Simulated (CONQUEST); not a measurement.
## Density-of-states run of Rb

- system: Rb (slab, 6 atoms in the cell)
- method: Kohn-Sham DFT of a periodic cell, PBEsol, PseudoDojo NC PBEsol, no spin polarisation (CONQUEST 1.3)

The structure derives from a Materials Project entry.

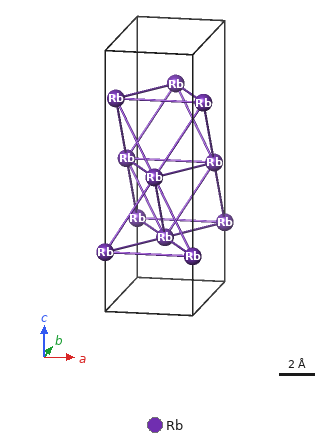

Fig. 1: The structure as given in the input (ball-and-stick view of the cell of the calculation, with the vacuum cut short, seen slightly off an axis). An atom can appear more than once, as a periodic image. Near neighbours in the periodic cell (some may lie outside the picture): Rb has 9 Rb at 5.15 Å; Rb has 12 Rb at 5.15 Å.

### Input
```
IO.Title Rb
IO.Coordinates coords.dat
IO.FractionalAtomicCoords T
IO.Iprint 2
IO.Iprint_init 1
General.NumberOfSpecies 1
General.PseudopotentialType hamann
AtomMove.TypeOfRun static
AtomMove.FullStress T
Grid.GridCutoff 80
DM.SolutionMethod diagon
Diag.MPMesh T
Diag.GammaCentred T
Diag.MPMeshX 5
Diag.MPMeshY 3
Diag.MPMeshZ 1
Diag.kT 0.00183747
minE.SCTolerance 1e-6
SC.MaxIters 100
IO.AtomChargeOutput T
SC.KerkerPreCondition T
SC.KerkerFactor 0.3
SC.LinearMixingFactor 0.3
SC.WaveDependentMetric T
IO.writeDOS T
IO.write_proj_DOS T
IO.DumpChargeDensity T
IO.DumpESPot T
%block ChemicalSpeciesLabel
1 85.470 Rb
%endblock
```

Run on 1 thread of AMD EPYC (Zen 3), 24 GiB of memory available, shared host.

Run as:
```bash
Conquest, then PostProcessCQ with the Process lines added to Conquest_input
```

### Log
```
Simulation cell dimensions:     9.7275 a0 x    16.8485 a0 x    44.2308 a0

      Atomic coordinates (a0)
         Atom         X         Y         Z  Species
            1    0.0000    5.6162   30.0579        1
            2    4.8638   14.0404   30.0579        1
            3    0.0000   11.2324   22.1154        1
            4    4.8638    2.8081   22.1154        1
            5    0.0000    0.0000   14.1729        1
            6    4.8638    8.4243   14.1729        1

         Monkhorst-Pack mesh:   5 x   3 x   1 gamma-centred
        This calculation includes non-local pseudopotentials,
         with a maximum core radius of     11.82540768

    Job title: Rb
    Job to be run: static calculation

    Ground state search:
      Support functions represented with PAO basis
      1:1 PAO to SF mapping
      Non-spin-polarised electrons
      Solving for the K matrix using diagonalisation
      Using Fermi-Dirac smearing

    Integration grid size:     40 x   72 x  180

    Integration grid spacing:  0.243 a0 x 0.234 a0 x 0.246 a0

    Number of species:  1
    --------------------------------------------------------
    |   #  mass (au)  Charge (e)  SF Rad (a0)  NSF  Label  |
    --------------------------------------------------------
    |   1     85.470       9.000       12.286   14  Rb     |
    --------------------------------------------------------
          SCF tolerance:                 0.00000100
          SCF iterations:               100

    LibXC version:  6. 2. 2
    Using the GGA functional Perdew, Burke & Ernzerhof SOL
    Using the GGA functional Perdew, Burke & Ernzerhof SOL

           radial cut-off to be used is taken to be max PAO cut-off radius for this species:   11.825408

           greatest ang. mom. for making density from PAOs:  2
    Minimum blocs/proc is     8100. Maximum blocs/proc is     8100
    set_atom_dens: In set_atomic_density, electrons :      54.000000000000
 matrix_size & matrix_size_padH =           84          84

    Screened ion int: energy:    -116.307628625990 Ha

    new_SC_potl: Starting.  Tolerance:  0.10000E-05

    PulayMixSC: Starting Pulay mixing, A_up =  0.300 A_dn =  0.300
    PulayMixSC: Spin non-polarised calculation.
    PulayMixSC: with Kerker preconditioning, q0 =  0.300
    PulayMixSC: with wave dependent metric, q1 =  0.100
          Harris-Foulkes Energy            :      -162.218331028374536 Ha
          GroundState Energy (E-(1/2)TS)   :      -162.219553423606470 Ha
          Free Energy (E-TS)               :      -162.220775818838405 Ha
          DFT Total Energy                 :      -162.189983148107672 Ha
          Total number of electrons        :        53.999999999997826
    PulayMixSC: Pulay iteration     1 residual:              0.61152E-03
          Harris-Foulkes Energy            :      -162.217158685663719 Ha
          GroundState Energy (E-(1/2)TS)   :      -162.218377445977296 Ha
          Free Energy (E-TS)               :      -162.219596206290873 Ha
          DFT Total Energy                 :      -162.191155969716760 Ha
          Total number of electrons        :        54.000167012784608
    PulayMixSC: Pulay iteration     2 residual:              0.54333E-03
          Harris-Foulkes Energy            :      -162.211839594419700 Ha
          GroundState Energy (E-(1/2)TS)   :      -162.213035473034012 Ha
          Free Energy (E-TS)               :      -162.214231351648323 Ha
          DFT Total Energy                 :      -162.197876555445646 Ha
          Total number of electrons        :        54.001046662011113
    PulayMixSC: Pulay iteration     3 residual:              0.29703E-03
          Harris-Foulkes Energy            :      -162.210019171885563 Ha
          GroundState Energy (E-(1/2)TS)   :      -162.211187603124216 Ha
          Free Energy (E-TS)               :      -162.212356034362841 Ha
          DFT Total Energy                 :      -162.203312446815346 Ha
          Total number of electrons        :        53.999969415041200
    PulayMixSC: Pulay iteration     4 residual:              0.19857E-03
          Harris-Foulkes Energy            :      -162.209577504976295 Ha
          GroundState Energy (E-(1/2)TS)   :      -162.210723097468986 Ha
          Free Energy (E-TS)               :      -162.211868689961705 Ha
          DFT Total Energy                 :      -162.205800550618136 Ha
          Total number of electrons        :        54.001220641407762
    PulayMixSC: Pulay iteration     5 residual:              0.13439E-03
          Harris-Foulkes Energy            :      -162.209511864011176 Ha
          GroundState Energy (E-(1/2)TS)   :      -162.210646772848236 Ha
          Free Energy (E-TS)               :      -162.211781681685295 Ha
          DFT Total Energy                 :      -162.207247665628472 Ha
          Total number of electrons        :        54.001178607741721
    PulayMixSC: Pulay iteration     6 residual:              0.11957E-03
          Harris-Foulkes Energy            :      -162.209049994102628 Ha
          GroundState Energy (E-(1/2)TS)   :      -162.210168217740971 Ha
          Free Energy (E-TS)               :      -162.211286441379286 Ha
          DFT Total Energy                 :      -162.208307372334588 Ha
          Total number of electrons        :        53.999627321043299
    PulayMixSC: Pulay iteration     7 residual:              0.89891E-04
          Harris-Foulkes Energy            :      -162.208961225319740 Ha
          GroundState Energy (E-(1/2)TS)   :      -162.210077413820187 Ha
          Free Energy (E-TS)               :      -162.211193602320634 Ha
          DFT Total Energy                 :      -162.208378309940883 Ha
          Total number of electrons        :        53.999691357365286
    PulayMixSC: Pulay iteration     8 residual:              0.85172E-04
          Harris-Foulkes Energy            :      -162.208733227943185 Ha
          GroundState Energy (E-(1/2)TS)   :      -162.209837726643485 Ha
          Free Energy (E-TS)               :      -162.210942225343786 Ha
          DFT Total Energy                 :      -162.208792657422322 Ha
          Total number of electrons        :        54.001706868091041
    PulayMixSC: Pulay iteration     9 residual:              0.66688E-04
          Harris-Foulkes Energy            :      -162.208717669828928 Ha
          GroundState Energy (E-(1/2)TS)   :      -162.209819711099641 Ha
          Free Energy (E-TS)               :      -162.210921752370353 Ha
          DFT Total Energy                 :      -162.208868441914063 Ha
          Total number of electrons        :        54.001549790981429
    PulayMixSC: Pulay iteration    10 residual:              0.64404E-04
          Harris-Foulkes Energy            :      -162.208716595494394 Ha
          GroundState Energy (E-(1/2)TS)   :      -162.209815147850435 Ha
          Free Energy (E-TS)               :      -162.210913700206447 Ha
          DFT Total Energy                 :      -162.208945214557730 Ha
          Total number of electrons        :        54.000837983603773
[... 29 further cycles ...]
    PulayMixSC: Pulay iteration    39 residual:              0.74394E-05
          Harris-Foulkes Energy            :      -162.209033679235944 Ha
          GroundState Energy (E-(1/2)TS)   :      -162.210146516005949 Ha
          Free Energy (E-TS)               :      -162.211259352775954 Ha
          DFT Total Energy                 :      -162.209100067261829 Ha
          Total number of electrons        :        54.000338582530716
    PulayMixSC: Pulay iteration    40 residual:              0.69675E-05
          Harris-Foulkes Energy            :      -162.209044153843706 Ha
          GroundState Energy (E-(1/2)TS)   :      -162.210157529282895 Ha
          Free Energy (E-TS)               :      -162.211270904722056 Ha
          DFT Total Energy                 :      -162.209099075854226 Ha
          Total number of electrons        :        54.000531192263850
    PulayMixSC: Pulay iteration    41 residual:              0.55443E-05
          Harris-Foulkes Energy            :      -162.209065177091986 Ha
          GroundState Energy (E-(1/2)TS)   :      -162.210178506408482 Ha
          Free Energy (E-TS)               :      -162.211291835724978 Ha
          DFT Total Energy                 :      -162.209099122205913 Ha
          Total number of electrons        :        54.000577573313045
    PulayMixSC: Pulay iteration    42 residual:              0.36776E-05
          Harris-Foulkes Energy            :      -162.209068671081610 Ha
          GroundState Energy (E-(1/2)TS)   :      -162.210181952210263 Ha
          Free Energy (E-TS)               :      -162.211295233338916 Ha
          DFT Total Energy                 :      -162.209099171949788 Ha
          Total number of electrons        :        54.000576610903551
    PulayMixSC: Pulay iteration    43 residual:              0.33637E-05
          Harris-Foulkes Energy            :      -162.209082781757076 Ha
          GroundState Energy (E-(1/2)TS)   :      -162.210195756842637 Ha
          Free Energy (E-TS)               :      -162.211308731928170 Ha
          DFT Total Energy                 :      -162.209099684807654 Ha
          Total number of electrons        :        54.000544144260040
    PulayMixSC: Pulay iteration    44 residual:              0.20559E-05
          Harris-Foulkes Energy            :      -162.209084117534729 Ha
          GroundState Energy (E-(1/2)TS)   :      -162.210197052892937 Ha
          Free Energy (E-TS)               :      -162.211309988251173 Ha
          DFT Total Energy                 :      -162.209099702782851 Ha
          Total number of electrons        :        54.000550597392433
    PulayMixSC: Pulay iteration    45 residual:              0.19643E-05
          Harris-Foulkes Energy            :      -162.209094780760609 Ha
          GroundState Energy (E-(1/2)TS)   :      -162.210207350015196 Ha
          Free Energy (E-TS)               :      -162.211319919269755 Ha
          DFT Total Energy                 :      -162.209100531491202 Ha
          Total number of electrons        :        54.000595411565790
    PulayMixSC: Pulay iteration    46 residual:              0.13686E-05
          Harris-Foulkes Energy            :      -162.209095087039032 Ha
          GroundState Energy (E-(1/2)TS)   :      -162.210207665781354 Ha
          Free Energy (E-TS)               :      -162.211320244523677 Ha
          DFT Total Energy                 :      -162.209100524784986 Ha
          Total number of electrons        :        54.000591296185789
    PulayMixSC: Pulay iteration    47 residual:              0.13114E-05
          Harris-Foulkes Energy            :      -162.209100065228824 Ha
          GroundState Energy (E-(1/2)TS)   :      -162.210212633705368 Ha
          Free Energy (E-TS)               :      -162.211325202181911 Ha
          DFT Total Energy                 :      -162.209100764094984 Ha
          Total number of electrons        :        54.000540844801883
    PulayMixSC: Pulay iteration    48 residual:              0.92275E-06
    PulayMixSC: Reached SCF tolerance of  0.92275E-06 after     48 iterations
      | Number of electrons      =        54.000541
      |* band energy as 2Tr[K.H] =       -35.561555434052465 Ha
      |  screened ion-ion energy =      -116.307628625990134 Ha
      |  Ha correction           =         0.473473871676644 Ha
      |  XC correction           =       -10.813365609581176 Ha
      | GS Energy as E-(1/2)TS   =      -162.210212633705368 Ha
      | Free Energy as E-TS      =      -162.211325202181911 Ha
      |* Harris-Foulkes energy   =      -162.209100065228824 Ha
      |* DFT total energy        =      -162.209100764094984 Ha
      |  estimated accuracy      =         0.000000698866160 Ha
    get_E_and_F: Change in energy during last step of electronic optimisation: -0.49782E-05

    BIBLIOGRAPHY: Please consider citing the following references in the conquest.bib file

    CONQUEST:         Bowler2002pt, Miyazaki2004, Nakata2020
    Basis:            Bowler2019
    DM:               Bowler:2006xr
    Pseudopotentials: Hamann2013, Bowler2019
    XC references from LibXC:
```

### File PostProcessCQ.log
```
CONQUEST charge density conversion and STM image simulation

D. R. Bowler (UCL) and A. Nakata (NIMS)

  Creating projected density of states (pDOS); also generating DOS

  Calculating density of states (DOS)
    Reading k-points from eigenvalues file, not setting from input file
    Fermi level:     -0.09562 Ha   (=    -2.602 eV)
  Reading bands between   -0.100E+13Ha and    0.100E+13Ha
  Bands     1 to    84 were written out by CONQUEST
  DOS lower limit set by user:     -0.69560 Ha
  DOS upper limit set by user:      0.30440 Ha
  Sigma set by user:     0.002000 Ha
  Dividing DOS into   301 bins of width     0.003387 Ha
 iDOS_low is    5.9999999988000052
  DOS between      -0.704 Ha and Ef integrates to       41.991 electrons
  DOS between      -0.704 Ha and       0.312 Ha integrates to      141.858 electrons

  Calculating projected density of states (DOS)
    Resolving in l
    Producing pDOS for all atoms in cell
  Opening block file: hilbert_make_blk.dat
  Original run on        1 processors
  Results of integrating pDOS between      -0.704 and       0.312 Ha (electrons per atom).
       Atom       Total        l=0        l=1        l=2
          1       6.977      0.561      6.313      0.102
          2       6.977      0.561      6.313      0.102
          3       7.042      0.452      6.412      0.178
          4       7.042      0.452      6.412      0.178
          5       6.977      0.561      6.313      0.102
          6       6.977      0.561      6.313      0.102
  Integrated pDOS:      41.991 electrons
```

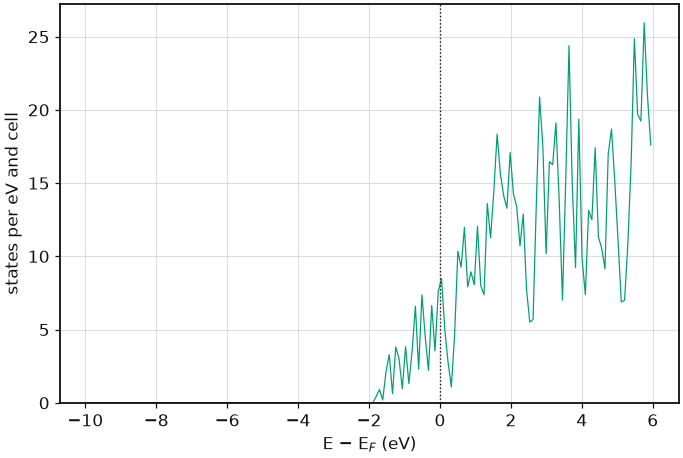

Fig. 2: Density of states from the levels on the mesh of the run, whose fine structure reflects that mesh, with energies from the Fermi level of the run. At the top of the window the curve may fall because the computed bands end.

### Key numbers

```json
{"quantity": "outcome", "value": "converged"}
{"quantity": "electrons treated", "value": "54.001"}
{"quantity": "free energy", "value": "−4413.9950 eV"}
{"quantity": "gap on the k-point mesh", "value": "none (metallic)"}
{"quantity": "wall time", "value": "3.3 min"}
{"quantity": "peak memory", "value": "1.4 GiB"}
```

Settings chosen away from the usual ones: SC.WaveDependentMetric set to T.
